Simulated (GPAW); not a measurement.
# Local fields in the response of BeSe

BeSe, cubic, space group F4̄3m (No. 216); a = 5.070 Å. The response was computed with PBE in GPAW, in the random-phase approximation with local fields, on a mesh of 12 × 12 × 12 k-points, with Lorentzian lines of 0.30 eV full width, widened afterwards by a Gaussian of 0.43 eV to dampen the ripples of the k-mesh.

The dashed curve comes from the same bands and matrix elements, but takes the inner field as uniform.

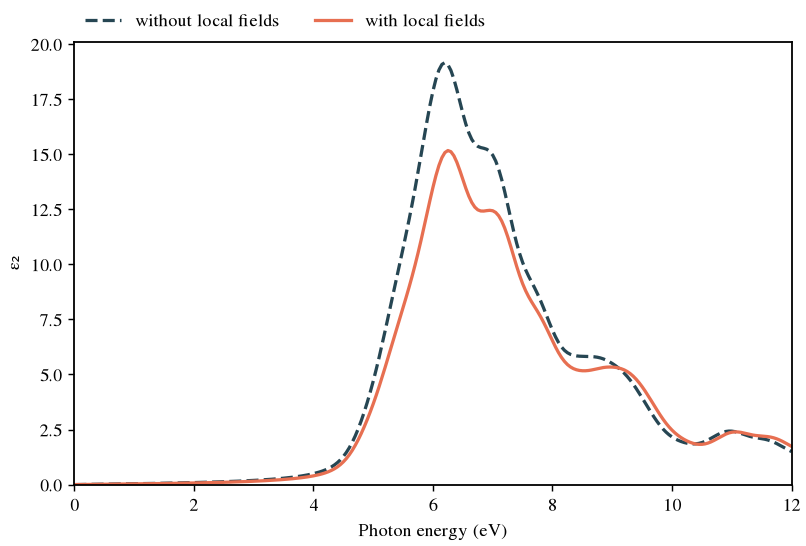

Local fields take the electrons' dielectric constant ε∞ from 6.44 to 5.67, a change of −11.9 %. Over the range shown they shrink the area under ε₂ by 14 %. The tallest peak of ε₂ stays near 6.2 eV while its height goes from 19.2 to 15.2.

Weak waves in the curves can still stem from the k-mesh. Excitons are missing, so measured absorption is stronger near its onset. The smallest gap of all, 2.53 eV on the mesh, is indirect; the weak absorption that sets in there needs phonons and is missing here. PBE as a rule gives too small gaps, so direct absorption probably starts at a higher energy in the real crystal.

Wall times in the study that this comes from, which may hold more runs than are used here (GPAW, PBE, BeSe, 2 atoms, cutoff 500 eV), all on 1 thread of Arm Neoverse V2, shared host:

| run | k-mesh | local-field cutoff | wall time |
| --- | --- | --- | --- |
| SCF | 8×8×8 | – | 3.2 s |
| states at fixed density | 12×12×12 | – | 43 s |
| dielectric function | 12×12×12 | 60 eV | 3.8 s |

Each time is that of one step. Some steps read the files of earlier runs, which need not all be listed here.
